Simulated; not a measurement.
# H₂O₃SW: trial inputs and their diagnosis

3 inputs were typed for H₂O₃SW. Each is run as it stands; the log then has to tell whether the result can be used.

The runs use an electronic-structure code, Gaussian basis; the settings change from run to run.

**1. The geometry**

An earlier PBE0-D4 in a triple-zeta def2 set relaxation fixed the geometry. W takes a core potential in def2 sets; no spin-orbit term is included.

7 atoms, charge 0, spin multiplicity 1.

Atoms are counted from 1 here; the program's logs count them from 0.

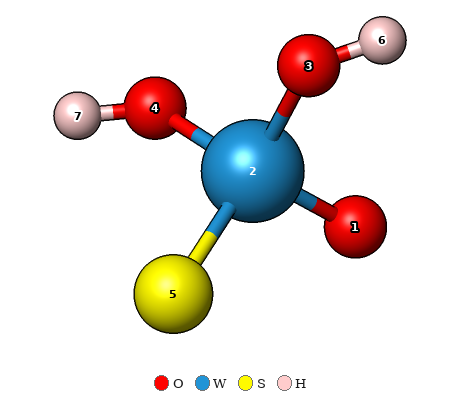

The structure; oxygen red, tungsten blue, sulfur yellow, hydrogen pink; atoms are numbered from 1 in the order of the file.

**2. Try 1**

The input, in.yaml:

```yaml
crystal:
  periodic: [false, false, false]
  atoms:
    - {symbol: O, position_ang: [-1.205038, -1.425184, 0.516099]}
    - {symbol: W, position_ang: [-0.313773, -0.044914, 0.091900]}
    - {symbol: O, position_ang: [1.138481, 0.146647, 1.262845]}
    - {symbol: O, position_ang: [0.289336, -0.265952, -1.668814]}
    - {symbol: S, position_ang: [-1.559784, 1.684880, 0.230764]}
    - {symbol: H, position_ang: [1.400674, -0.516083, 1.906661]}
    - {symbol: H, position_ang: [0.250113, 0.420607, -2.339455]}
basis:
  gaussian: {orbitals: def2-mTZVP, point_charges: [{charge: 1.00, position_ang: [4.919, -0.002, 0.322]}]}
total_charge: 1
magnetization: {spin_polarized: true, initial_magnetization: 2}
hamiltonian: {xc: {name: wB97M-V}}
scf: {lower_state_search: light}
output: {forces: true}
```

Command:

```console
dft run in.yaml --threads 4 --pin off --events-out ev --progress --plain --max-ram 10444MiB
```

What it wrote:

```text
Error: a molecule whose nuclei and cores have a total charge of 56 cannot have a net charge of 1 together with 2 unpaired electrons
```

Wall time 0.05 s (4 threads of Arm Neoverse V1, shared host).

**Diagnosis.** The program refused the input. The number of unpaired electrons doesn't fit the electron count. Cure: make charge and initial_magnetization agree: an even electron count takes an even number of unpaired electrons, and remove the point charge.

**3. Try 2**

The input, in.yaml:

```yaml
crystal:
  periodic: [false, false, false]
  atoms:
    - {symbol: O, position_ang: [-1.205038, -1.425184, 0.516099]}
    - {symbol: W, position_ang: [-0.313773, -0.044914, 0.091900]}
    - {symbol: O, position_ang: [1.138481, 0.146647, 1.262845]}
    - {symbol: O, position_ang: [0.289336, -0.265952, -1.668814]}
    - {symbol: S, position_ang: [-1.559784, 1.684880, 0.230764]}
    - {symbol: H, position_ang: [1.400674, -0.516083, 1.906661]}
    - {symbol: H, position_ang: [0.250113, 0.420607, -2.339455]}
basis:
  gaussian: {orbitals: x2c-TZVPPall, final_grid: {core_spheres: 8, valence_spheres: 7, degree: 23}}
magnetization: {spin_polarized: true, initial_magnetization: 1}
hamiltonian: {xc: {name: B97M-V}}
accuracy: high
output: {forces: true}
```

Launched as before.

What it wrote:

```text
Error: a molecule whose nuclei and cores have a total charge of 116 cannot have a net charge of 0 together with 1 unpaired electrons
```

Run time: 0.05 s. Hardware: 4 threads of Arm Neoverse V1, shared host.

Diagnosis: The program refused the input. The number of unpaired electrons doesn't fit the electron count. Fix: make charge and initial_magnetization agree: an even electron count takes an even number of unpaired electrons.

**4. Try 3**

The input, in.yaml:

```yaml
crystal:
  periodic: [false, false, false]
  atoms:
    - {symbol: O, position_ang: [-1.205038, -1.425184, 0.516099]}
    - {symbol: W, position_ang: [-0.313773, -0.044914, 0.091900]}
    - {symbol: O, position_ang: [1.138481, 0.146647, 1.262845]}
    - {symbol: O, position_ang: [0.289336, -0.265952, -1.668814]}
    - {symbol: S, position_ang: [-1.559784, 1.684880, 0.230764]}
    - {symbol: H, position_ang: [1.400674, -0.516083, 1.906661]}
    - {symbol: H, position_ang: [0.250113, 0.420607, -2.339455]}
basis:
  gaussian: {orbitals: def2-mTZVPP, point_charges: [{charge: -1.00, position_ang: [5.519, -0.836, -0.128]}]}
magnetization: {spin_polarized: true, initial_magnetization: 4}
hamiltonian: {xc: {name: CAM-B3LYP}, dispersion: d3bj}
```

The command is unchanged.

What it wrote:

```text
Functional definition: CAM-B3LYP
  name "CAM-B3LYP"
  cite "Yanai, Tew & Handy, Chem. Phys. Lett. 393, 51 (2004) doi:10.1016/j.cplett.2004.06.011"
  cite "Iikura, Tsuneda, Yanai & Hirao, J. Chem. Phys. 115, 3540 (2001) doi:10.1063/1.1383587"
  cite "Becke, Phys. Rev. A 38, 3098 (1988) doi:10.1103/PhysRevA.38.3098"
  cite "Lee, Yang & Parr, Phys. Rev. B 37, 785 (1988) doi:10.1103/PhysRevB.37.785"
  cite "Vosko, Wilk & Nusair, Can. J. Phys. 58, 1200 (1980) doi:10.1139/p80-159"
  parameter alpha = 0.19
  parameter beta = 0.46
  parameter omega = 0.33/bohr
  parameter ac = 0.81
  # Exact exchange under (alpha + beta erf(omega r))/r, Becke's under what is left of 1/r.
  exchange = (1 - alpha - beta)*b88_x + beta*b88_x_sr(omega) + alpha*exact_x + beta*exact_x_lr(omega)
  correlation = (1 - ac)*vwn5_c + ac*lyp_c
1185 factors; their error is unknown
393 factors; integrals over basis functions are off by at most 1.4e-5 eV
mean field evaluation 1: about -18815.5431 eV, gradient 6.6e1 eV
mean field evaluation 2: about -18710.8851 eV, gradient 1.6e2 eV
mean field evaluation 4: about -18830.0620 eV, gradient 1.5e1 eV
mean field evaluation 8: about -18830.9415 eV, gradient 8.2e-1 eV
mean field evaluation 16: about -18831.0346 eV, gradient 6.2e-2 eV
mean field evaluation 32: about -18831.0351 eV, gradient 2.7e-4 eV
mean field -18831.03511458 eV, -692.0277763269 hartree, gradient 3.2e-5 eV, S^2 6.022723; 6 other end points of the search recorded, 0 dependent functions left out
reference -18831.03522851 eV, -692.0277805136 hartree; 30, 26 occupied and 115, 119 virtual orbitals, 1185 factors
Total energy: -18831.20514258 eV, -692.0340247407 hartree
```

It took 14 s on 4 threads of Arm Neoverse V1, shared host; peak memory 0.79 GiB.

Diagnosis: The run converged, but a converged run isn't a right one. The spin is set far too high for this molecule. It asks for 4 unpaired electrons; the ground state has 0. Its energy belongs to an excited spin state, not the ground state. To mend it, set initial_magnetization back to that of the ground state, and remove the point charge.

**5. Summary**

```csv
try,level,ended,cause,time
1,wB97M-V/def2-mTZVP,refused,the number of unpaired electrons doesn't fit the electron count,0.05 s
2,B97M-V/x2c-TZVPPall,refused,the number of unpaired electrons doesn't fit the electron count,0.05 s
3,CAM-B3LYP/def2-mTZVPP,converged,the spin is set far too high for this molecule,14 s
```

**Reading.** 2 refused, 1 converged. A refusal costs next to no computing time. The dangerous case is the input that converges on a wrong geometry, charge, spin, basis or grid: often only a look at the input shows it.
